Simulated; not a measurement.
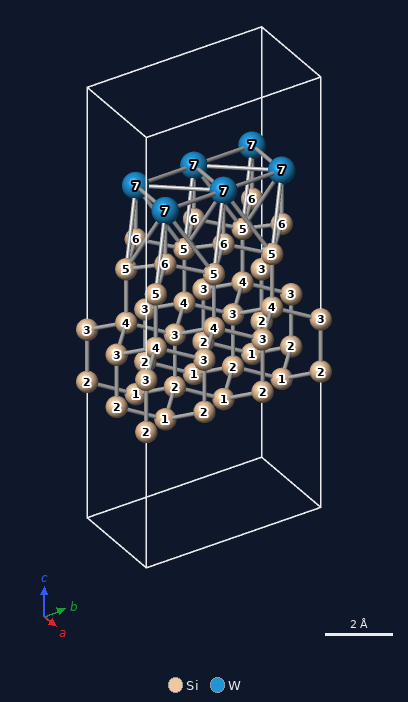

The input geometry (ball-and-stick view of the 2 × 3 repeat of the cell, with the vacuum cut short, seen slightly off an axis; atoms are numbered from 1 in the order of the input). An atom can appear more than once, as a periodic image.

WSi₆: single-point calculation (part 1 of 2)

- system: WSi₆ (slab, 7 atoms in the cell)
- method: DFT, PBEsol, plane waves, PAW, spin-polarised

The structure derives from an entry of the Crystallography Open Database. Some settings of this run were made unusual or wrong on purpose. Figures and captions count atoms from 1; the log counts them from 0 in places.

## Input file
```yaml
crystal:
  lattice:
    - [2.68920178, 0.0, 0.0]
    - [-1.34460089, 2.32891706, 0.0]
    - [0.0, 0.0, 18.24037913]
  atoms:
    - { symbol: Si, position: [0.3333333333, 0.6666666667, 0.3261993601] }
    - { symbol: Si, position: [0.0, 0.0, 0.3562936366] }
    - { symbol: Si, position: [0.0, 0.0, 0.4465764664] }
    - { symbol: Si, position: [0.6666666667, 0.3333333333, 0.4759187094] }
    - { symbol: Si, position: [0.6666666667, 0.3333333333, 0.5684833007] }
    - { symbol: Si, position: [0.3333333333, 0.6666666667, 0.5943515509] }
    - { symbol: W, position: [0.3333333333, 0.6666666667, 0.6869540988], spin: 4.0 }
basis:
  ecutwfc: 420
kpoints:
  mp_grid: { grid: [9, 9, 1] }
hamiltonian:
  xc: pbesol
scf:
  occupations: { method: gaussian, width: 0.05 }
  max_iter: 60
output:
  forces: true
  eigenvalues: true
magnetization:
  spin_polarized: true
efield:
  axis: 3
  dipole_correction: true
  ramp_width: 0.04
```

Hardware: 1 thread of Intel Xeon @ 2.50GHz (Skylake/Cascade Lake), 192 GiB of memory available, shared host.

Launched with:
```bash
dft run input.yaml --threads 1 --pin off --max-ram 2560MiB --backend cpu --events-out ev --progress --plain --runs-dir out
```

## The program's output
```
Engine: dft, x86_64-unknown-linux-gnu
Pseudopotentials: kind: paw
Pseudopotential: Si, paw, valence charge 4, recommended cutoff 420 eV (normal), Si.paw
Pseudopotential: W, paw, valence charge 14, recommended cutoff 420 eV (normal), W.paw
Functional definition: PBEsol
  exchange = pbesol_x
  correlation = pbesol_c
Crystal: 7 atoms, lattice volume = 114.238 Å³
Basis set: ecut = 420 eV, 2275 PW (Γ), exchange–correlation on 36×36×250 points (8 copies of the dense FFT grid, shifted against one another)
Bands: 28, of which v1, the nominal top of the filled ones, is band 19 counted from 1 (18 counted from 0)
Symmetry: 6 space group operations
k-points: 12 of 81 (time reversal used)
Non-local potential: Si, projectors of the file, l = 0: 2, l = 1: 2, l = 2: 2
Non-local potential: W, projectors of the file, l = 0: 3, l = 1: 2, l = 2: 2, l = 3: 1
PAW form: soft (Blöchl's): semilocal exchange-correlation on the pseudo side does not see the compensation charge
PAW frozen core: Si, regenerated for the run's functional, and the local potential with it (the file was generated under x = pbe(κ = 0.804, μ = 0.2195149727645171), c = pbe(β = 0.06672455060314922))
PAW frozen core: W, regenerated for the run's functional, and the local potential with it (the file was generated under x = pbe(κ = 0.804, μ = 0.2195149727645171), c = pbe(β = 0.06672455060314922))
PAW one-centre angular grid: Si, 110 points (default); XC on 64 Gauss nodes
PAW one-centre angular grid: W, 590 points (default); XC on 64 Gauss nodes
Initial density: superposition of atomic densities (neutral atoms: chi_scale 0, normalization atom)
Starting moments: Σ|m| = 4 μB on 1 of 7 sites
Initial wavefunctions: pseudopotential atomic-orbital guess
Functional: x = pbesol(κ = 0.804, μ = 0.12345679012345678), c = pbesol(β = 0.046)
```

The run behind this (7 atoms in its input) took 42 s on one thread of Intel Xeon Platinum 8259CL (Skylake/Cascade Lake). The machine was shared, so the time is rough. The program was a development build.
